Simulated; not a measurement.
# CaS (Oldhamite, Fm-3m): heat capacity C_V against temperature, fitted and tested on a withheld row

The database entry behind the starting cell differs from later determinations by our own check (0.1 to 0.3 % short, probably kX units), so it need not match the best structure at ambient conditions.

System: CaS (Oldhamite, Fm-3m), 1 Ca and 1 S in the cell. Cell as run: a = 4.039, b = 4.039, c = 4.039 Å, angles 60.0, 60.0, 60.0°, 2 atoms. From the study “CaS (Oldhamite, Fm-3m): phonons and vibrational spectra”.

Method: DFT PBE, scalar-relativistic, plane waves, PAW; PAW set soft_1. Settings shared by all rows: cutoff 420 eV, 8×8×8 k-mesh, 4×4×4 q-mesh, fixed occupations, PAW set soft 1. Without the field, the optical modes at Γ form one degenerate level at 215 cm⁻¹. With the macroscopic field of the longitudinal modes the top of the zone-centre spectrum lies at 336 cm⁻¹, against 215 cm⁻¹ without it. These are harmonic frequencies at zero temperature: anharmonic shifts, linewidths and thermal expansion are left out.

Harmonic thermodynamic functions per atom, from the density of states. Interpolated from a 4×4×4 q mesh.

Results; the value marked ? is withheld:

| temperature (K) | heat capacity C_V (J/mol-atom/K) |
| --- | --- |
| 0 | 0.00 |
| 50 | 4.34 |
| 100 | 13.85 |
| 200 | 21.17 |
| 300 | ? |
| 400 | 23.91 |
| 500 | 24.27 |
| 600 | 24.48 |
| 700 | 24.60 |
| 800 | 24.68 |
| 900 | 24.73 |
| 1000 | 24.77 |

**Question.** Fit the rows given and predict the heat capacity C_V at temperature = 300 K.

**Law.** At high temperature the harmonic heat capacity approaches 3R as C_V = 3R (1 − Θ²/20T² + b/T⁴), a parabola in 1/T², with Θ the second-moment Debye temperature. Only rows above 0.85 × 3R are used. In symbols, C_V = c0 + c1 w + c2 w², w = 10⁴/T², with heat capacity C_V in J/mol-atom/K.

**Fit.** Least squares on 7 rows gives c0 = 24.9391, c1 = -16.8057 and c2 = 5.162.

| temperature (K) | w | computed | fit | computed − fit |
| --- | --- | --- | --- | --- |
| 400 | 0.0625 | 23.91 | 23.909 | 0.001 |
| 500 | 0.04 | 24.27 | 24.275 | -0.005 |
| 600 | 0.027778 | 24.48 | 24.476 | 0.004 |
| 700 | 0.020408 | 24.60 | 24.598 | 0.002 |
| 800 | 0.015625 | 24.68 | 24.678 | 0.002 |
| 900 | 0.012346 | 24.73 | 24.732 | -0.002 |
| 1000 | 0.01 | 24.77 | 24.772 | -0.002 |

The intercept, 24.94, stands against 3R = 24.94 J/(mol K). From the linear term, Θ = √(−20 × 10⁴ c1 / c0) = 367 K.

**Prediction.** At temperature = 300 K, w = 0.11111, so the law predicts 23.136 J/mol-atom/K. The computed value is 23.15 J/mol-atom/K, 0.014 above the prediction (0.1 % of it). The row lies beyond the fitted rows, so this is an extrapolation. The miss is 5 times the rms residual of the fit, 0.003.

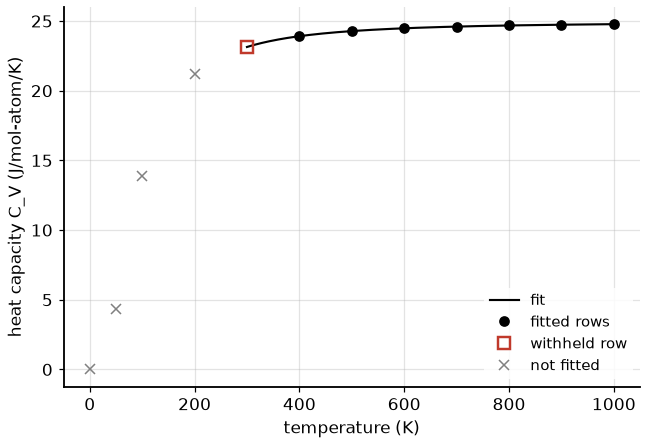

The rows, the fitted law and the withheld row.

Run time: 65 s on 4 threads of Arm Neoverse V1, shared host (DFPT phonons, PBE, CaS, 2 atoms, k-mesh 8×8×8, cutoff 420 eV, q-mesh 4×4×4).

[Hosts, paths, dates, database ids (printed as entryN), source tags and the programs' standing remarks are cut or masked in the printed files.]
